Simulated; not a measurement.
# Optical absorption of SiC by LDA, PBEsol and r²SCAN

Moissanite 3C (SiC), cubic, space group F4̄3m (No. 216), a = 4.358 Å. The same cell was run with LDA, PBEsol and r²SCAN on 12 × 12 × 12 k-points, for independent particles. The plot shows ε₂.

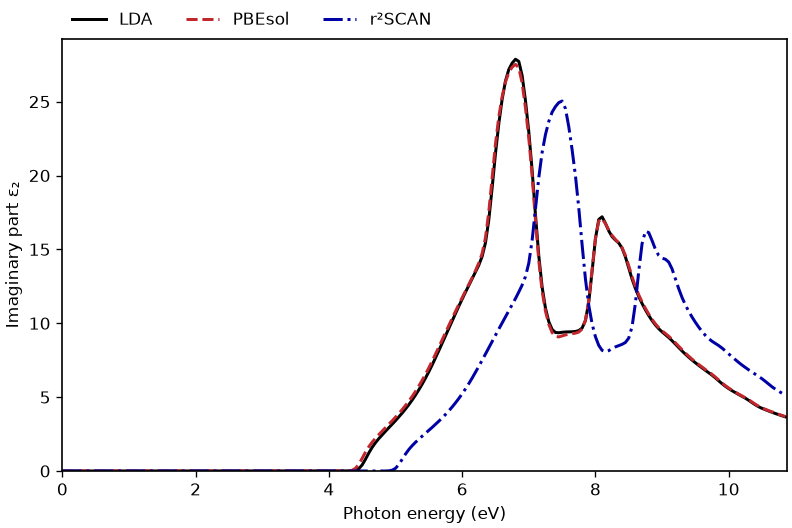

```
functional  smallest vertical gap (eV)    ε∞  one peak of ε₂ (eV)
       LDA                        4.51  7.30                  6.8
    PBEsol                        4.45  7.35                  6.8
    r²SCAN                        5.05  6.54                  7.5
```

r²SCAN opens the widest vertical gap, 5.05 eV, 0.60 eV more than PBEsol, and has the lowest ε∞. Moved up by 0.65 eV, the curve of PBEsol stays within 10 % of the tallest peak from that of r²SCAN. Small bumps can be left over from the k-mesh. The attraction between electron and hole is left out; it would move strength to lower energies. Local fields are left out. With LDA the smallest gap of all, 1.46 eV on the mesh, is indirect; the weak absorption that sets in there needs phonons and is missing here. All of these functionals as a rule give too small a gap.

Values given without a source come from calculations.

Wall times of the underlying runs (SCF and optical response, SiC, 2 atoms, k-mesh 9×9×9, dense mesh 12×12×12), all on 4 threads of Arm Neoverse V2, shared host:

| level | cutoff | wall time |
| --- | --- | --- |
| r2SCAN | 500 eV | 4.3 s |
| LDA | 420 eV | 3 s |
| PBEsol | 420 eV | 3.1 s |
